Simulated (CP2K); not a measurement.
# C3H6O (oxetane): PBE/6-31G(d) (spherical functions)

What is the vertical ionisation energy of C3H6O (oxetane) at PBE/6-31G* (spherical functions)? 

The calculation is run with CP2K 2026.2.

1 further run of the same task is left out (set aside as unsound or not needed).

**The experiment to reproduce.**

From NIST CCCBDB, for the gas: dipole moment 1.94 D.

How close the calculation comes is told below.

## 1. The system as given

C3H6O: 10 atoms, total charge 0, spin state singlet. SMILES: `C1COC1`. The coordinates come from a PBE0-D4/def2-TZVP relaxation.

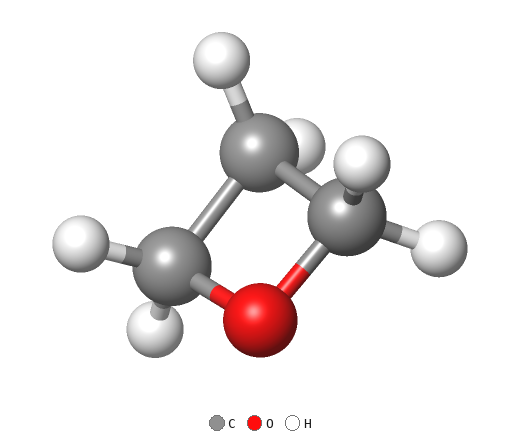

Viewed from a chosen angle; carbon grey, oxygen red, hydrogen white.

## 2. A single-point energy at PBE/6-31G(d) (spherical functions)

molecule.xyz reads:

```xyz
10

C     -0.599130     0.517750    -0.075190
C     -0.419380    -0.997090     0.061270
O      1.008280    -0.871970     0.109830
C      0.930030     0.555770     0.001820
H     -1.025190     0.851830    -1.020120
H     -1.121860     1.003500     0.747450
H     -0.819130    -1.441330     0.978800
H     -0.745780    -1.595590    -0.795340
H      1.348230     1.052830     0.883310
H      1.443940     0.924300    -0.891830
```

run.inp reads:

```
&FORCE_EVAL
  METHOD QUICKSTEP
  &DFT
    BASIS_SET_FILE_NAME ./6_31gs.basis
    POTENTIAL_FILE_NAME POTENTIAL
    CHARGE 0
    MULTIPLICITY 1
    &QS
      METHOD GAPW
      EPS_DEFAULT 1.0E-10
    &END QS
    &MGRID
      CUTOFF 280
      REL_CUTOFF 50
      NGRIDS 4
    &END MGRID
    &POISSON
      PERIODIC NONE
      POISSON_SOLVER MULTIPOLE
    &END POISSON
    &SCF
      SCF_GUESS ATOMIC
      EPS_SCF 1.0E-07
      MAX_SCF 100
      ADDED_MOS 5
      &DIAGONALIZATION
        ALGORITHM STANDARD
      &END DIAGONALIZATION
      &MIXING
        METHOD DIRECT_P_MIXING
        ALPHA 0.4
      &END MIXING
    &END SCF
    &XC
      &XC_FUNCTIONAL
        &GGA_X_PBE
        &END GGA_X_PBE
        &GGA_C_PBE
        &END GGA_C_PBE
      &END XC_FUNCTIONAL
    &END XC
    &PRINT
      &MOMENTS
        PERIODIC F
        REFERENCE COM
        MAX_MOMENT 1
      &END MOMENTS
      &MO ON
        ENERGIES T
        OCCUPATION_NUMBERS T
        NDIGITS 6
        &EACH
          QS_SCF 0
        &END EACH
        ADD_LAST NUMERIC
      &END MO
      &LOWDIN ON
      &END LOWDIN
      &HIRSHFELD OFF
      &END HIRSHFELD
    &END PRINT
  &END DFT
  &SUBSYS
    &CELL
      ABC [angstrom] 9.6 9.6 9
      PERIODIC NONE
    &END CELL
    &TOPOLOGY
      COORD_FILE_NAME molecule.xyz
      COORD_FILE_FORMAT XYZ
      &CENTER_COORDINATES
      &END CENTER_COORDINATES
    &END TOPOLOGY
    &KIND C
      BASIS_SET 6-31Gs
      POTENTIAL ALL
      LEBEDEV_GRID 194
      RADIAL_GRID 100
    &END KIND
    &KIND O
      BASIS_SET 6-31Gs
      POTENTIAL ALL
      LEBEDEV_GRID 194
      RADIAL_GRID 100
    &END KIND
    &KIND H
      BASIS_SET 6-31Gs
      POTENTIAL ALL
      LEBEDEV_GRID 194
      RADIAL_GRID 100
    &END KIND
  &END SUBSYS
&END FORCE_EVAL

&GLOBAL
  PROJECT run
  RUN_TYPE ENERGY
  PRINT_LEVEL MEDIUM
&END GLOBAL
```

Command:

```sh
OMP_NUM_THREADS=1 cp2k.psmp -i run.inp > run.out 2>&1
```

What it wrote:

```text
CP2K| version string:                                       CP2K version 2026.2
 CP2K| Input file name                                                   run.inp

 GLOBAL| Basis set file name                                      ./6_31gs.basis
 GLOBAL| Potential file name                                           POTENTIAL
 GLOBAL| Coordinate file name                                       molecule.xyz
 GLOBAL| Method name                                                        CP2K
 GLOBAL| Project name                                                        run
 GLOBAL| Run type                                                         ENERGY
 GLOBAL| FFT library                                                       FFTW3
 GLOBAL| Diagonalization library                                       ScaLAPACK
 GLOBAL| Global print level                                               MEDIUM
 GLOBAL| Total number of message passing processes                             1
 GLOBAL| Number of threads for this process                                    1
 GLOBAL| CPU model name                                                  UNKNOWN

 CELL| Volume [angstrom^3]:                                           829.440000
 CELL| Vector a [angstrom]:       9.600     0.000     0.000   |a| =     9.600000
 CELL| Vector b [angstrom]:       0.000     9.600     0.000   |b| =     9.600000
 CELL| Vector c [angstrom]:       0.000     0.000     9.000   |c| =     9.000000
 CELL| Angle (b,c), alpha [degree]:                                    90.000000
 CELL| Angle (a,c), beta  [degree]:                                    90.000000
 CELL| Angle (a,b), gamma [degree]:                                    90.000000
 CELL| Numerically orthorhombic:                                             YES
 CELL| Periodicity                                                          NONE

 GENERATE|  Preliminary Number of Bonds generated:                             0
 GENERATE|  Achieved consistency in connectivity generation.

 PW_GRID| Information for grid number                                          1
 PW_GRID| Cutoff [a.u.]                                                     34.5
 PW_GRID| spherical cutoff:                                                   NO
 PW_GRID|   Bounds   1              0      49                Points:          50
 PW_GRID|   Bounds   2              0      49                Points:          50
 PW_GRID|   Bounds   3              0      49                Points:          50
 PW_GRID| Volume element (a.u.^3)  0.4478E-01     Volume (a.u.^3)      5597.3386
 PW_GRID| Grid span                                                    HALFSPACE

 DFT| Spin restricted Kohn-Sham (RKS) calculation                            RKS
 DFT| Multiplicity                                                             1
 DFT| Number of spin states                                                    1
 DFT| Charge                                                                   0
 DFT| Self-interaction correction (SIC)                                       NO
 DFT| Cutoffs: density                                              1.000000E-10
 DFT|          gradient                                             1.000000E-10
 DFT|          tau                                                  1.000000E-10
 DFT|          cutoff_smoothing_range                               0.000000E+00
 DFT| XC density smoothing                                                  NONE
 DFT| XC derivatives                                                          PW

 FUNCTIONAL| GGA_X_PBE:
 FUNCTIONAL| {scale=1.000, spin-unpolarized}
 FUNCTIONAL| GGA_C_PBE:
 FUNCTIONAL| {scale=1.000, spin-unpolarized}

 QS| Method:                                                                GAPW
 QS| Density plane wave grid type                        NON-SPHERICAL FULLSPACE
 QS| Number of grid levels:                                                    4
 QS| Density cutoff [a.u.]:                                                140.0
 QS| Multi grid cutoff [a.u.]: 1) grid level                               140.0
 QS|                           2) grid level                                46.7
 QS|                           3) grid level                                15.6
 QS|                           4) grid level                                 5.2
 QS| Grid level progression factor:                                          3.0
 QS| Relative density cutoff [a.u.]:                                        25.0
 QS| Interaction thresholds: eps_pgf_orb:                                1.0E-05
 QS|                         eps_filter_matrix:                          0.0E+00
 QS|                         eps_core_charge:                            1.0E-12
 QS|                         eps_rho_gspace:                             1.0E-10
 QS|                         eps_rho_rspace:                             1.0E-10
 QS|                         eps_gvg_rspace:                             1.0E-05
 QS|                         eps_ppl:                                    1.0E-02
 QS|                         eps_ppnl:                                   1.0E-07
 QS| GAPW|      One center basis from orbital basis primitives
 QS| GAPW|                   eps_fit:                                    1.0E-04
 QS| GAPW|                   eps_iso:                                    1.0E-12
 QS| GAPW|                   eps_svd:                                    1.0E-08
 QS| GAPW|                   eps_cpc:                                    1.0E-10
 QS| GAPW|   atom-r-grid: quadrature:                                     GC_LOG
 QS| GAPW|      atom-s-grid:  max l :                                          4
[... 179 lines left out ...]
  Step     Update method      Time    Convergence         Total energy    Change
[... 1 line left out ...]
  Decoupling Energy:                                              -0.0000009704
[... 1 line left out ...]
  Decoupling Energy:                                               0.0000681813
[... 1 line left out ...]
  Decoupling Energy:                                               0.0001067702
[... 1 line left out ...]
  Decoupling Energy:                                               0.0001401464
[... 1 line left out ...]
  Decoupling Energy:                                               0.0001574793
[... 1 line left out ...]
  Decoupling Energy:                                               0.0001683545
[... 1 line left out ...]
  Decoupling Energy:                                               0.0001819121
     7 DIIS/Diag.  0.49E-03    0.7     0.00093104      -192.8537201860  5.52E-02
  Decoupling Energy:                                               0.0001814428
     8 DIIS/Diag.  0.72E-03    0.7     0.00061573      -192.8537197407  4.45E-07
  Decoupling Energy:                                               0.0001816652
     9 DIIS/Diag.  0.18E-03    0.7     0.00012321      -192.8537205260 -7.85E-07
  Decoupling Energy:                                               0.0001816927
    10 DIIS/Diag.  0.75E-04    0.7     0.00002337      -192.8537205853 -5.93E-08
  Decoupling Energy:                                               0.0001816408
    11 DIIS/Diag.  0.22E-04    0.7     0.00000655      -192.8537205874 -2.06E-09
  Decoupling Energy:                                               0.0001816569
    12 DIIS/Diag.  0.19E-05    0.7     0.00000083      -192.8537205875 -1.63E-10
  Decoupling Energy:                                               0.0001816561
    13 DIIS/Diag.  0.10E-05    0.6     0.00000053      -192.8537205875 -2.44E-12
  Decoupling Energy:                                               0.0001816556
    14 DIIS/Diag.  0.41E-06    0.7     0.00000018      -192.8537205875 -5.68E-13
  Decoupling Energy:                                               0.0001816557
    15 DIIS/Diag.  0.69E-07    0.7     0.00000006      -192.8537205875  2.84E-14

  *** SCF run converged in    15 steps ***

  Electronic density on regular grids:        -24.6530203642        7.3469796358
  Core density on regular grids:               32.0000000000        0.0000000000
  Hard and soft densities (Lebedev):          -52.6534524899      -45.3064727632
  Total Rho_soft + Rho1_hard - Rho1_soft      -32.0000000909
  Total charge density (r-space):              -0.0000000909
  Total Rho_soft + Rho0_soft (g-space):        -0.0000049277

  Overlap energy of the core charge distribution:               0.00000501260689
  Self energy of the core charge distribution:               -168.71120383823850
  Core Hamiltonian energy:                                    -25.16046255365932
  Hartree energy:                                              59.57349547727598
  Exchange-correlation energy:                                -11.43347843821153

  GAPW| Exc from hard and soft atomic rho1:                   -15.46750466467530
  GAPW| local Eh = 1 center integrals:                        -31.65457158264778

  Total energy:                                              -192.85372058754956

 MO| EIGENVALUES AND OCCUPATION NUMBERS
 MO|
 MO|  Index      Eigenvalue [a.u.]        Eigenvalue [eV]             Occupation
 MO|      1             -18.751193            -510.245922               2.000000
 MO|      2              -9.928432            -270.166386               2.000000
 MO|      3              -9.928415            -270.165901               2.000000
[... 17 lines of this table left out ...]
 MO|     21               0.147066               4.001875               0.000000
 MO| Sum:                                                              32.000000
 MO| E(Fermi):           -0.189055 a.u.         -5.144446 eV
 MO| Band gap:            0.248387 a.u.          6.758965 eV

 !-----------------------------------------------------------------------------!
                     Mulliken Population Analysis

 #  Atom  Element  Kind  Atomic population                           Net charge
       1     C        1          6.390091                             -0.390091
       2     C        1          6.037946                             -0.037946
       3     O        2          8.449173                             -0.449173
[... 6 lines of this table left out ...]
      10     H        3          0.854265                              0.145735
 # Total charge                             32.000000                 -0.000000

 !-----------------------------------------------------------------------------!

 LOWDIN POPULATION ANALYSIS

 #  Atom  Element  Kind  Atomic population                           Net charge
       1     C        1          6.273680                             -0.273680
       2     C        1          6.100835                             -0.100835
       3     O        2          8.253828                             -0.253828
[... 6 lines of this table left out ...]
      10     H        3          0.884901                              0.115099
 # Total charge                             32.000000                 -0.000000

 ELECTRIC/MAGNETIC MOMENTS
  Reference Point [Bohr]              9.22650590      9.18555290      8.59205028
  Charges
    Electronic=    -32.00000000    Core=    32.00000000    Total=    -0.00000000
  Dipoles are based on the traditional operator.
  Dipole moment [Debye]
    X= -0.1375877E+01 Y=  0.1188593E+01 Z= -0.1521700E+00  Total=      1.8245395

 ENERGY| Total FORCE_EVAL ( QS ) energy [hartree]           -192.853720587549560

 MEMORY| Estimated peak process memory [MiB]                                 510

 -------------------------------------------------------------------------------
 ----                             MULTIGRID INFO                            ----
 -------------------------------------------------------------------------------
 count for grid        1:           4550          cutoff [a.u.]          140.00
 count for grid        2:            742          cutoff [a.u.]           46.67
 count for grid        3:            171          cutoff [a.u.]           15.56
 count for grid        4:             12          cutoff [a.u.]            5.19
 total gridlevel count  :           5475

 -------------------------------------------------------------------------------
 -                                                                             -
 -                                T I M I N G                                  -
 -                                                                             -
 -------------------------------------------------------------------------------
 SUBROUTINE                       CALLS  ASD         SELF TIME        TOTAL TIME
                                MAXIMUM       AVERAGE  MAXIMUM  AVERAGE  MAXIMUM
 CP2K                                 1  1.0    0.011    0.011   10.178   10.178
 qs_energies                          1  2.0    0.000    0.000    9.958    9.958
 scf_env_do_scf                       1  3.0    0.000    0.000    9.851    9.851
 scf_env_do_scf_inner_loop           15  4.0    0.001    0.001    9.851    9.851
 qs_ks_update_qs_env                 15  5.0    0.000    0.000    8.940    8.940
 rebuild_ks_matrix                   15  6.0    0.000    0.000    8.939    8.939
 qs_ks_build_kohn_sham_matrix        15  7.0    0.002    0.002    8.939    8.939
 qs_vxc_create                       15  8.0    0.000    0.000    4.576    4.576
 xc_vxc_pw_create                    15  9.0    0.064    0.064    4.576    4.576
 fft_wrap_pw1pw2                    275 10.3    0.004    0.004    3.653    3.653
 fft_wrap_pw1pw2_140                182 11.7    0.041    0.041    3.531    3.531
 xc_functional_eval                 630 10.0    0.002    0.002    3.243    3.243
 libxc_lda_eval                     630 11.0    3.237    3.237    3.241    3.241
 xc_rho_set_and_dset_create          15 10.0    0.043    0.043    3.072    3.072
 calculate_vxc_atom                  15  8.0    0.301    0.301    2.509    2.509
 -------------------------------------------------------------------------------

 -------------------------------------------------------------------------------
```

Run time: 11 s. Hardware: 1 thread of Arm Neoverse V2, shared host; peak memory 0.5 GiB.

[end of part 1 of 2]
